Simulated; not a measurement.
# Run report: GdCo2B2C, single-point calculation (part 1 of 2)

System: GdCo2B2C (I4/mmm, 6 atoms in the cell).
Method: DFT PBEsol, scalar-relativistic, plane waves, PAW, spin-polarised.

The structure derives from a Materials Project entry. Figures and captions count atoms from 1; the log counts them from 0 in places.

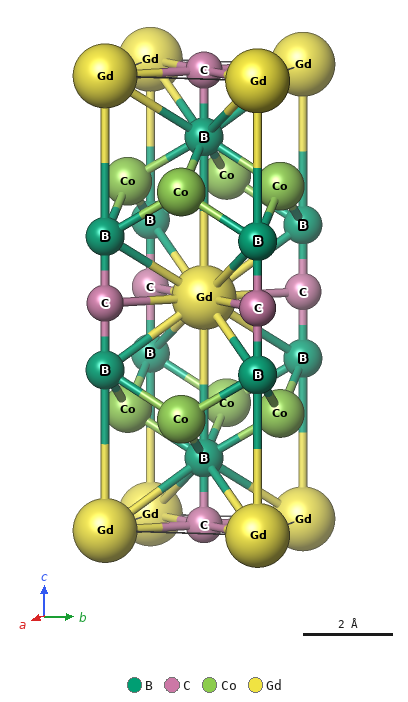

The structure as given in the input (ball-and-stick view of the cell 2 times as large as that of the calculation, set on its symmetry axes, seen slightly off an axis). An atom can appear more than once, as a periodic image.

## Input file
```yaml
crystal:
  lattice:
    - [-1.78887688, 1.78887688, 5.14193056]
    - [1.78887688, -1.78887688, 5.14193056]
    - [1.78887688, 1.78887688, -5.14193056]
  atoms:
    - { symbol: B, position: [0.646926, 0.646926, 0.0] }
    - { symbol: B, position: [0.353074, 0.353074, 0.0] }
    - { symbol: C, position: [0.5, 0.5, 0.0] }
    - { symbol: Co, position: [0.25, 0.75, 0.5], spin: 1.5 }
    - { symbol: Co, position: [0.75, 0.25, 0.5], spin: 1.5 }
    - { symbol: Gd, position: [0.0, 0.0, 0.0], spin: 7.0 }
basis:
  ecutwfc: 420
kpoints:
  mp_grid: { grid: [8, 8, 8] }
hamiltonian:
  xc: pbesol
scf:
  occupations: { method: gaussian, width: 0.1 }
  lower_state_search: "off"
output:
  forces: true
  stress: true
  eigenvalues: true
  populations: true
  hubbard: { sites: [{ species: Gd, l: f }] }
magnetization:
  spin_polarized: true
```

Machine: 8 threads of Arm Neoverse V2, 24 GiB of memory available, shared host.

Launch command:
```bash
dft run input.yaml --threads 8 --pin off --max-ram 14336MiB --backend cpu --events-out ev --progress --plain --runs-dir out
```

## What the program printed
```
basis.fft_grid_basis auto: the FFT boxes are laid along the combinations [[1, 0, 1], [0, 1, 1], [0, 0, 1]] of the cell's own vectors, 3.578, 3.578 and 5.731 Å long. The dense box has 24×24×40 points. Along the cell's own vectors, as sized, it would have 40×40×40, 2.78 times as many. Of the 16 symmetry operations that the crystal satisfies within crystal.symmetry.tolerance (time reversal apart; of a slab, those that keep its plane) the dense box along the cell's own vectors carries 16, and the one as laid loses 12 of those. basis.fft_grid_basis: typed keeps the cell's own vectors: state it where this run's energies or levels are differenced outside the engine with another run's, or held beside a run that keeps those vectors.
Gd: projections on atomic orbitals take those of the free atom [Kr 4d10] 4f7 5s2 5p6 5d1 6s2, of charge +0.00 (hamiltonian.pseudopotentials.projection_atoms); the dataset's partial waves leave at most 2.5e-4 of an orbital's norm unspanned inside its sphere
Engine: dft, aarch64-unknown-linux-gnu
Pseudopotentials: kind: paw
Pseudopotential: B, paw, valence charge 3, recommended cutoff 420 eV (normal), B.paw
Pseudopotential: C, paw, valence charge 4, recommended cutoff 420 eV (normal), C.paw
Pseudopotential: Co, paw, valence charge 17, recommended cutoff 420 eV (normal), Co.paw
Pseudopotential: Gd, paw, valence charge 18, recommended cutoff 420 eV (normal), Gd.paw
Functional definition: PBEsol
  exchange = pbesol_x
  correlation = pbesol_c
Crystal: 6 atoms, lattice volume = 65.818 Å³
Basis set: ecut = 420 eV, 1281 PW (Γ), FFT grids on a1+a3, a2+a3, a3, exchange–correlation on 48×48×80 points (8 copies of the dense FFT grid, shifted against one another)
Bands: 44, of which v1, the nominal top of the filled ones, is band 31 counted from 1 (30 counted from 0)
Symmetry: 16 space group operations
Space group: I4/mmm (ITA 139), of the structure as read, at distance tolerance 4.0e-5 Å
Magnetic group: BNS 139.531 (UNI 1191), of the structure as read, at distance tolerance 4.0e-5 Å
k-points: 59 of 512
Non-local potential: B, projectors of the file, l = 0: 2, l = 1: 2, l = 2: 1
Non-local potential: C, projectors of the file, l = 0: 2, l = 1: 2, l = 2: 1
Non-local potential: Co, projectors of the file, l = 0: 3, l = 1: 2, l = 2: 3, l = 3: 1
Non-local potential: Gd, projectors of the file, l = 0: 3, l = 1: 2, l = 2: 2, l = 3: 3
PAW form: soft (Blöchl's): semilocal exchange-correlation on the pseudo side does not see the compensation charge
PAW frozen core: B, regenerated for the run's functional, and the local potential with it (the file was generated under x = pbe(κ = 0.804, μ = 0.2195149727645171), c = pbe(β = 0.06672455060314922))
PAW frozen core: C, regenerated for the run's functional, and the local potential with it (the file was generated under x = pbe(κ = 0.804, μ = 0.2195149727645171), c = pbe(β = 0.06672455060314922))
PAW frozen core: Co, regenerated for the run's functional, and the local potential with it (the file was generated under x = pbe(κ = 0.804, μ = 0.2195149727645171), c = pbe(β = 0.06672455060314922))
PAW frozen core: Gd, regenerated for the run's functional, and the local potential with it (the file was generated under x = pbe(κ = 0.804, μ = 0.2195149727645171), c = pbe(β = 0.06672455060314922))
PAW one-centre angular grid: B, 110 points (default); XC on 64 Gauss nodes
PAW one-centre angular grid: C, 110 points (default); XC on 64 Gauss nodes
PAW one-centre angular grid: Co, 590 points (default); XC on 64 Gauss nodes
PAW one-centre angular grid: Gd, 590 points (default); XC on 64 Gauss nodes
Initial density: superposition of atomic densities (chi_scale 0.1, normalization cell, long waves kept (reshape's long-wave potential 0.02 eV rms))
Starting moments: Σ|m| = 10 μB on 3 of 6 sites
Initial wavefunctions: pseudopotential atomic-orbital guess
Functional: x = pbesol(κ = 0.804, μ = 0.12345679012345678), c = pbesol(β = 0.046)
```

The PBEsol single point behind this (6 atoms in its input) took 8.1 s (wall time) on 8 threads of Arm Neoverse V2. The machine was shared, so the time is rough. The program was a development build.
